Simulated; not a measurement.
Run report: YbSi$_{31}$ (charge −2), single-point calculation (part 1 of 2)

The run: single-point calculation of YbSi$_{31}$ (defect cell, 32 atoms in the cell, total charge −2). Method and program: DFT PBE+U, scalar-relativistic, plane waves, PAW, Ueff = 6 eV on Yb f, spin-polarised.

The structure derives from a Materials Project entry. It belongs to a series of runs on one base structure; here: search for the state of the open shells. Figures and captions count atoms from 1; the log counts them from 0 in places.

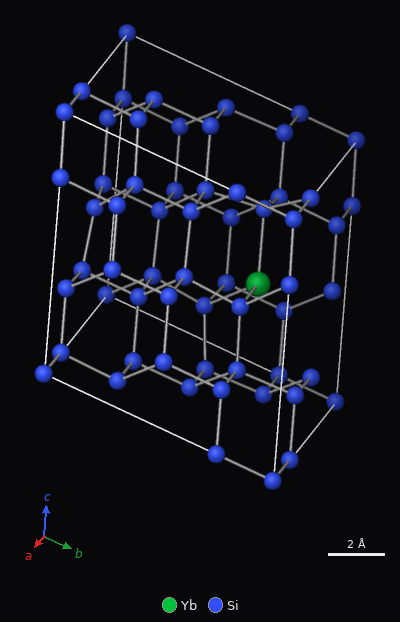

Figure 1. The structure (ball-and-stick view of the cell of the calculation, seen slightly off an axis). An atom can appear more than once, as a periodic image.

## Input
```yaml
crystal:
  lattice:
    - [-5.4700936474, -5.4700936474, -5.4700936474]
    - [5.4700936474, 5.4700936474, -5.4700936474]
    - [5.4700936474, -5.4700936474, 5.4700936474]
  atoms:
    - { symbol: Yb, position: [0.5, 0.75, 0.5], spin: 1.0 }
    - { symbol: Si, position: [0.5, 0.4969518235, 0.7544733747] }
    - { symbol: Si, position: [0.2469518235, 0.75, 0.7544733747] }
    - { symbol: Si, position: [0.5, 0.25, 0.0] }
    - { symbol: Si, position: [0.2455266253, 0.4955266253, -0.0075215512] }
    - { symbol: Si, position: [0.0, 0.75, 0.0] }
    - { symbol: Si, position: [0.5, 0.0044733747, 0.2469518235] }
    - { symbol: Si, position: [0.2455266253, 0.2424784488, 0.2455266253] }
    - { symbol: Si, position: [-0.0075215512, 0.4955266253, 0.2455266253] }
    - { symbol: Si, position: [0.7544733747, 0.75, 0.2469518235] }
    - { symbol: Si, position: [0.2469518235, 0.0044733747, 0.5] }
    - { symbol: Si, position: [0.0, 0.25, 0.5] }
    - { symbol: Si, position: [0.7544733747, 0.4969518235, 0.5] }
    - { symbol: Si, position: [0.0075215512, 0.0030481765, 0.7530481765] }
    - { symbol: Si, position: [0.7530481765, 0.2575215512, 0.7530481765] }
    - { symbol: Si, position: [0.7530481765, 0.0030481765, 0.0075215512] }
    - { symbol: Si, position: [0.5, 0.75, 0.7870823772] }
    - { symbol: Si, position: [0.5, 0.4968471972, 0.0009926087] }
    - { symbol: Si, position: [0.2468471972, 0.75, 0.0009926087] }
    - { symbol: Si, position: [0.5, 0.2509926087, 0.2468471972] }
    - { symbol: Si, position: [0.2129176228, 0.4629176228, 0.2129176228] }
    - { symbol: Si, position: [0.0009926087, 0.75, 0.2468471972] }
    - { symbol: Si, position: [0.5, 0.0370823772, 0.5] }
    - { symbol: Si, position: [0.2468471972, 0.2509926087, 0.5] }
    - { symbol: Si, position: [0.0009926087, 0.4968471972, 0.5] }
    - { symbol: Si, position: [0.7870823772, 0.75, 0.5] }
    - { symbol: Si, position: [0.2541454115, 0.0031528028, 0.7531528028] }
    - { symbol: Si, position: [0.9990073913, 0.2490073913, 0.7458545885] }
    - { symbol: Si, position: [0.7531528028, 0.5041454115, 0.7531528028] }
    - { symbol: Si, position: [-0.0009926087, -0.0041454115, -0.0009926087] }
    - { symbol: Si, position: [0.7458545885, 0.2490073913, -0.0009926087] }
    - { symbol: Si, position: [0.7531528028, 1.0031528028, 0.2541454115] }
  host:
    lattice:
      - [0.0, 2.7350468237, 2.7350468237]
      - [2.7350468237, 0.0, 2.7350468237]
      - [2.7350468237, 2.7350468237, 0.0]
    atoms:
      - { symbol: Si, position: [0.25, 0.25, 0.25] }
      - { symbol: Si, position: [0.0, 0.0, 0.0] }
total_charge: -2
basis:
  ecutwfc: 420
  xc_grid: 2
kpoints:
  mp_grid: { grid: [1, 1, 1], shift: [0.0, 0.0, 0.0] }
hamiltonian:
  xc: pbe
  hubbard: { sites: [{ species: Yb, l: f, u_eff: 6.0 }] }
scf:
  occupations: { method: gaussian, width: 0.02 }
output:
  forces: true
  stress: false
  eigenvalues: true
  populations: true
  hubbard: { sites: [{ species: Yb, l: f }] }
magnetization:
  spin_polarized: true
```

Launched with:
```bash
dft run input.yaml --threads 8 --pin off --max-ram 16384MiB --backend cpu --events-out ev --progress --plain --runs-dir out
```

## Output
```
Yb: projections on atomic orbitals take those of the free atom [Kr 4d10] 4f14 5s2 5p6 5d0 6s2, of charge +0.00 (hamiltonian.pseudopotentials.projection_atoms); the dataset's partial waves leave at most 1.5e-4 of an orbital's norm unspanned inside its sphere
Si: projections on atomic orbitals take those of the free atom [Ne] 3s2 3p2, of charge +0.00 (hamiltonian.pseudopotentials.projection_atoms); the dataset's partial waves leave at most 6.1e-8 of an orbital's norm unspanned inside its sphere
Engine: dft, aarch64-unknown-linux-gnu
Pseudopotentials: kind: paw
Pseudopotential: Yb, paw, valence charge 24, recommended cutoff 420 eV (normal), Yb.paw
Pseudopotential: Si, paw, valence charge 4, recommended cutoff 420 eV (normal), Si.paw
Functional definition: PBE
  parameter kappa = 0.804
  parameter beta = 0.06672455060314922
  exchange = pbe_x(kappa = kappa, mu = beta*pi^2/3)
  correlation = pbe_c(beta = beta)
Crystal: 32 atoms, lattice volume = 654.703 Å³
Basis set: ecut = 420 eV, 12839 PW (Γ), exchange–correlation on 128×128×128 points (8 copies of the dense FFT grid, shifted against one another)
Bands: 108, of which v1, the nominal top of the filled ones, is band 75 counted from 1 (74 counted from 0)
Symmetry: 24 space group operations
Space group: I-43m (ITA 217), of the structure as read, at distance tolerance 8.7e-5 Å
Magnetic group: BNS 217.78 (UNI 1580), of the structure as read, at distance tolerance 8.7e-5 Å
k-points: 1
Non-local potential: Yb, projectors of the file, l = 0: 3, l = 1: 2, l = 2: 2, l = 3: 3
Non-local potential: Si, projectors of the file, l = 0: 2, l = 1: 2, l = 2: 2
PAW form: soft (Blöchl's): semilocal exchange-correlation on the pseudo side does not see the compensation charge
PAW one-centre angular grid: Yb, 590 points (default); XC on 64 Gauss nodes
PAW one-centre angular grid: Si, 110 points (default); XC on 64 Gauss nodes
Initial density: superposition of atomic densities (chi_scale 0.1, normalization cell)
Starting moments: Σ|m| = 1 μB on 1 of 32 sites
Initial wavefunctions: pseudopotential atomic-orbital guess
Functional: x = pbe(κ = 0.804, μ = 0.2195149727645171), c = pbe(β = 0.06672455060314922)
SCF iter   1: F=—  HF=-33519.170978 eV  |F-HF|=—  |Δ(HF+E_count)|=         —  Δρ=2.80e-1 (↑2.80e-1 ↓2.54e-1)  dr2=2.33e3  dr2_m=1.03e0  M=0.049 μB ∫|m|=0.115 μB  β_m=0.30  ethr=3.10e-3  ⟨swp⟩=8.0  Hψ=1067  notcnv=0
preconditioner: auto → Resta (q_TF=auto, 2.134 Å⁻¹)  ε∞=5.8  [insulator: Δε(μ)=1.095 eV  Ē_g=7.917 eV  σ=0.020 eV  W_gap=0.66  n_scr=86 (ndim 8)  ℏωp=17.3 eV  f_vac=0.000  D(μ)=154.22/eV (n_scr^D=3054)  ε∞_Penn≈5.8]
spin=Collinear: Resta preconditioning applied to the charge; magnetization (m = ρ↑ − ρ↓) channel mixes plain (no charge-response kernel on spin).
SCF iter   2: F=—  HF=-33922.751143 eV  |F-HF|=—  |Δ(HF+E_count)|=    4.04e2  Δρ=1.66e-1 (↑1.48e-1 ↓1.66e-1)  dr2=1.33e3  dr2_m=5.29e-1  M=0.982 μB ∫|m|=0.982 μB  β_m=0.30  ethr=3.10e-3  ⟨swp⟩=9.0  Hψ=1406  notcnv=0  defer=52
preconditioner: auto → Kerker (q_TF=auto, 2.134 Å⁻¹)  [metal: Δε(μ)=0.000 eV  Ē_g=8.831 eV  σ=0.020 eV  W_gap=0.01  n_scr=86 (ndim 8)  ℏωp=16.4 eV  f_vac=0.000  D(μ)=138.27/eV (n_scr^D=2586)]
spin=Collinear: Kerker preconditioning applied to the charge; magnetization (m = ρ↑ − ρ↓) channel mixes plain (no charge-response kernel on spin).
SCF iter   3: F=—  HF=-33606.756172 eV  |F-HF|=—  |Δ(HF+E_count)|=    3.16e2  Δρ=1.03e-1 (↑9.11e-2 ↓1.03e-1)  dr2=5.18e2  dr2_m=2.20e-1  M=1.367 μB ∫|m|=1.369 μB  β_m=0.30  ethr=3.10e-3  ⟨swp⟩=8.0  Hψ=798  notcnv=0  defer=54
SCF iter   4: F=—  HF=-33522.743342 eV  |F-HF|=—  |Δ(HF+E_count)|=    8.40e1  Δρ=2.51e-1 (↑2.51e-1 ↓2.43e-1)  dr2=2.24e3  dr2_m=1.21e-1  M=0.989 μB ∫|m|=1.001 μB  β_m=0.30  ethr=3.10e-3  ⟨swp⟩=15.0  Hψ=1361  notcnv=0  defer=51
SCF iter   5: F=—  HF=-33565.858506 eV  |F-HF|=—  |Δ(HF+E_count)|=    4.31e1  Δρ=1.08e-1 (↑1.03e-1 ↓1.08e-1)  dr2=3.60e2  dr2_m=5.77e-2  M=1.805 μB ∫|m|=1.806 μB  β_m=0.30  ethr=3.10e-3  ⟨swp⟩=5.0  Hψ=759  notcnv=0  defer=51
SCF iter   6: F=—  HF=-33554.244104 eV  |F-HF|=—  |Δ(HF+E_count)|=    1.16e1  Δρ=9.02e-2 (↑9.00e-2 ↓9.02e-2)  dr2=2.36e2  dr2_m=2.22e-1  M=3.504 μB ∫|m|=3.505 μB  β_m=1.00  ethr=3.10e-3  ⟨swp⟩=2.0  Hψ=415  notcnv=0  defer=51
SCF iter   7: F=—  HF=-33486.606138 eV  |F-HF|=—  |Δ(HF+E_count)|=    6.76e1  Δρ=3.66e-2 (↑3.34e-2 ↓3.66e-2)  dr2=2.18e1  dr2_m=2.29e-1  M=0.000 μB ∫|m|=0.420 μB  β_m=0.30  ethr=3.10e-3  ⟨swp⟩=5.5  Hψ=783  notcnv=0  defer=48
SCF iter   8: F=—  HF=-33509.766106 eV  |F-HF|=—  |Δ(HF+E_count)|=    2.32e1  Δρ=5.99e-2 (↑5.85e-2 ↓5.99e-2)  dr2=6.41e1  dr2_m=1.07e-1  M=0.000 μB ∫|m|=0.347 μB  β_m=0.30  ethr=3.10e-3  ⟨swp⟩=3.5  Hψ=563  notcnv=0  defer=51
SCF iter   9: F=—  HF=-33489.311561 eV  |F-HF|=—  |Δ(HF+E_count)|=    2.05e1  Δρ=3.69e-2 (↑3.63e-2 ↓3.69e-2)  dr2=2.12e1  dr2_m=5.84e-2  M=0.000 μB ∫|m|=0.289 μB  β_m=0.30  ethr=3.10e-3  ⟨swp⟩=4.5  Hψ=522  notcnv=0  defer=51
SCF iter  10: F=—  HF=-33515.149398 eV  |F-HF|=—  |Δ(HF+E_count)|=    2.58e1  Δρ=6.58e-2 (↑6.57e-2 ↓6.58e-2)  dr2=6.48e1  dr2_m=2.85e-2  M=0.000 μB ∫|m|=0.200 μB  β_m=0.30  ethr=3.10e-3  ⟨swp⟩=3.0  Hψ=420  notcnv=0  defer=51
SCF iter  11: F=—  HF=-33501.294390 eV  |F-HF|=—  |Δ(HF+E_count)|=    1.39e1  Δρ=5.29e-2 (↑5.28e-2 ↓5.29e-2)  dr2=4.45e1  dr2_m=1.44e-2  M=0.000 μB ∫|m|=0.162 μB  β_m=0.30  ethr=3.10e-3  ⟨swp⟩=2.0  Hψ=412  notcnv=0  defer=51
SCF iter  12: F=—  HF=-33487.424727 eV  |F-HF|=—  |Δ(HF+E_count)|=    1.39e1  Δρ=1.94e-2 (↑1.88e-2 ↓1.94e-2)  dr2=1.31e1  dr2_m=5.85e-3  M=0.000 μB ∫|m|=0.136 μB  β_m=0.30  ethr=3.10e-3  ⟨swp⟩=3.0  Hψ=535  notcnv=0  defer=51
Mixer restart at iter 12: flushing history
spin-set hold released at iteration 12 (site moments contracting): the magnetisation degrees of freedom join the quasi-Newton model from the next iteration; the mixer history was flushed
SCF iter  13: F=—  HF=-33486.039987 eV  |F-HF|=—  |Δ(HF+E_count)|=    1.38e0  Δρ=1.11e-2 (↑1.05e-2 ↓1.11e-2)  dr2=4.75e0  dr2_m=3.18e-3  M=0.000 μB ∫|m|=0.112 μB  β_m=0.54  ethr=3.10e-3  ⟨swp⟩=2.0  Hψ=412  notcnv=0  defer=51
SCF iter  14: F=—  HF=-33485.338154 eV  |F-HF|=—  |Δ(HF+E_count)|=   7.02e-1  Δρ=8.13e-3 (↑8.13e-3 ↓8.11e-3)  dr2=2.06e0  dr2_m=2.44e-4  M=0.000 μB ∫|m|=0.060 μB  β_m=0.43  ethr=3.10e-3  ⟨swp⟩=2.0  Hψ=344  notcnv=0  defer=51
SCF iter  15: F=—  HF=-33484.355969 eV  |F-HF|=—  |Δ(HF+E_count)|=   9.82e-1  Δρ=1.91e-3 (↑1.76e-3 ↓1.91e-3)  dr2=5.75e-2  dr2_m=9.94e-5  M=0.000 μB ∫|m|=0.038 μB  β_m=0.72  ethr=1.37e-3  ⟨swp⟩=4.5  Hψ=386  notcnv=0  defer=54
preconditioner: auto → Resta (q_TF=auto, 2.134 Å⁻¹)  ε∞=5.5  [insulator: Δε(μ)=0.326 eV  Ē_g=8.180 eV  σ=0.020 eV  W_gap=1.00  n_scr=86 (ndim 8)  ℏωp=17.3 eV  f_vac=0.000  D(μ)=0.00/eV (n_scr^D=0)  ε∞_Penn≈5.5]
spin=Collinear: Resta preconditioning applied to the charge; magnetization (m = ρ↑ − ρ↓) channel mixes plain (no charge-response kernel on spin).
SCF iter  16: F=—  HF=-33484.445567 eV  |F-HF|=—  |Δ(HF+E_count)|=   8.96e-2  Δρ=5.19e-4 (↑5.16e-4 ↓5.19e-4)  dr2=8.40e-3  dr2_m=2.96e-5  M=0.000 μB ∫|m|=0.024 μB  β_m=0.79  ethr=3.83e-5  ⟨swp⟩=4.0  Hψ=457  notcnv=0  defer=54
SCF iter  17: F=—  HF=-33484.445235 eV  |F-HF|=—  |Δ(HF+E_count)|=   3.31e-4  Δρ=2.20e-4 (↑2.20e-4 ↓2.08e-4)  dr2=1.82e-3  dr2_m=6.54e-6  M=0.000 μB ∫|m|=0.016 μB  β_m=0.89  ethr=5.60e-6  ⟨swp⟩=4.0  Hψ=334  notcnv=0  defer=54
SCF iter  18: F=—  HF=-33484.445778 eV  |F-HF|=—  |Δ(HF+E_count)|=   5.43e-4  Δρ=1.95e-4 (↑1.80e-4 ↓1.95e-4)  dr2=8.35e-4  dr2_m=9.35e-7  M=0.000 μB ∫|m|=0.012 μB  β_m=0.87  ethr=1.21e-6  ⟨swp⟩=3.0  Hψ=404  notcnv=0  defer=54
SCF iter  19: F=—  HF=-33484.445789 eV  |F-HF|=—  |Δ(HF+E_count)|=   1.01e-5  Δρ=5.73e-5 (↑4.72e-5 ↓5.73e-5)  dr2=1.15e-4  dr2_m=2.00e-7  M=0.000 μB ∫|m|=0.009 μB  β_m=0.91  ethr=5.57e-7  ⟨swp⟩=2.0  Hψ=312  notcnv=0  defer=54
SCF iter  20: F=—  HF=-33484.445813 eV  |F-HF|=—  |Δ(HF+E_count)|=   2.48e-5  Δρ=3.83e-5 (↑3.83e-5 ↓3.74e-5)  dr2=3.99e-5  dr2_m=3.06e-8  M=0.000 μB ∫|m|=0.007 μB  β_m=0.92  ethr=7.66e-8  ⟨swp⟩=3.0  Hψ=328  notcnv=0  defer=54
SCF iter  21: F=—  HF=-33484.446090 eV  |F-HF|=—  |Δ(HF+E_count)|=   2.77e-4  Δρ=6.07e-6 (↑4.99e-6 ↓6.07e-6)  dr2=1.01e-6  dr2_m=2.05e-8  M=0.000 μB ∫|m|=0.006 μB  β_m=0.96  ethr=2.66e-8  ⟨swp⟩=2.0  Hψ=312  notcnv=0  defer=54
iter 22 did not close the SCF: its close was put off for a magnetic moment that had not settled (scf_convergence_deferred on its scf_iter line)
SCF iter  22: F=-33484.446090 eV  HF=-33484.446090 eV  |F-HF|=3.84e-8  |Δ(HF+E_count)|=   1.50e-7  Δρ=1.74e-6 (↑1.74e-6 ↓1.24e-6)  dr2=2.16e-8  dr2_m=1.10e-8  M=0.000 μB ∫|m|=0.004 μB  β_m=0.98  ethr=6.67e-11  ⟨swp⟩=19.0  Hψ=1818  notcnv=0
iter 23 did not close the SCF: its close was put off for a magnetic moment that had not settled (scf_convergence_deferred on its scf_iter line)
SCF iter  23: F=-33484.446090 eV  HF=-33484.446090 eV  |F-HF|=1.83e-8  |Δ(HF+E_count)|=   8.00e-8  Δρ=1.13e-6 (↑1.13e-6 ↓1.01e-6)  dr2=2.93e-9  dr2_m=6.40e-9  M=0.000 μB ∫|m|=0.003 μB  β_m=0.99  ethr=1.44e-11  ⟨swp⟩=2.0  Hψ=648  notcnv=0
iter 24 did not close the SCF: its close was put off for a magnetic moment that had not settled (scf_convergence_deferred on its scf_iter line)
SCF iter  24: F=-33484.446090 eV  HF=-33484.446090 eV  |F-HF|=3.66e-9  |Δ(HF+E_count)|=   7.18e-8  Δρ=6.33e-7 (↑6.33e-7 ↓6.05e-7)  dr2=1.94e-9  dr2_m=1.92e-9  M=0.000 μB ∫|m|=0.002 μB  β_m=1.00  ethr=1.95e-12  ⟨swp⟩=1.0  Hψ=678  notcnv=0
iter 25 did not close the SCF: its close was put off for a magnetic moment that had not settled (scf_convergence_deferred on its scf_iter line)
SCF iter  25: F=-33484.446090 eV  HF=-33484.446090 eV  |F-HF|=1.31e-10  |Δ(HF+E_count)|=   2.69e-8  Δρ=2.76e-7 (↑2.35e-7 ↓2.76e-7)  dr2=6.24e-10  dr2_m=2.42e-10  M=0.000 μB ∫|m|=0.001 μB  β_m=1.00  ethr=1.30e-12  ⟨swp⟩=1.5  Hψ=702  notcnv=0
SCF iter  26: F=-33484.446090 eV  HF=-33484.446090 eV  |F-HF|=1.10e-9  |Δ(HF+E_count)|=   3.84e-9  Δρ=1.73e-7 (↑1.62e-7 ↓1.73e-7)  dr2=7.75e-10  dr2_m=3.42e-12  M=0.000 μB ∫|m|=0.000 μB  ethr=1.00e-12  ⟨swp⟩=1.5  Hψ=661  notcnv=0
SCF 1 converged in 26 iterations: F = -33484.446090 eV  dr2 = 7.75e-10
  greatest PAW one-centre occupation: 0.996 electrons in one spin orbital (limit 2), on the Yb atom at site 0 (counted from 0), in its partial waves of l = 0
```

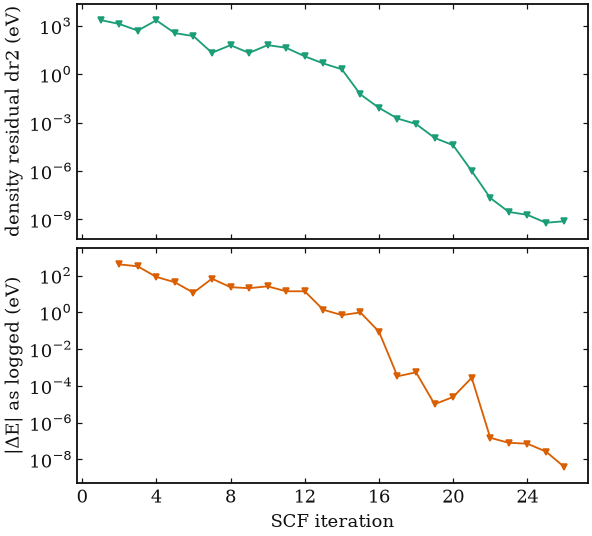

Figure 2. Convergence of the self-consistent field: density residual dr2 and size of the energy change against the SCF iteration. The residual falls unevenly and jumps up by a factor of two or more 3 times on the way down.

Cost: the PBE+U single point behind this (32 atoms in its input) took 16 s of wall time on 8 threads of Arm Neoverse V1, with a peak memory of 0.92 GiB. The machine was shared, and the program was a development build.
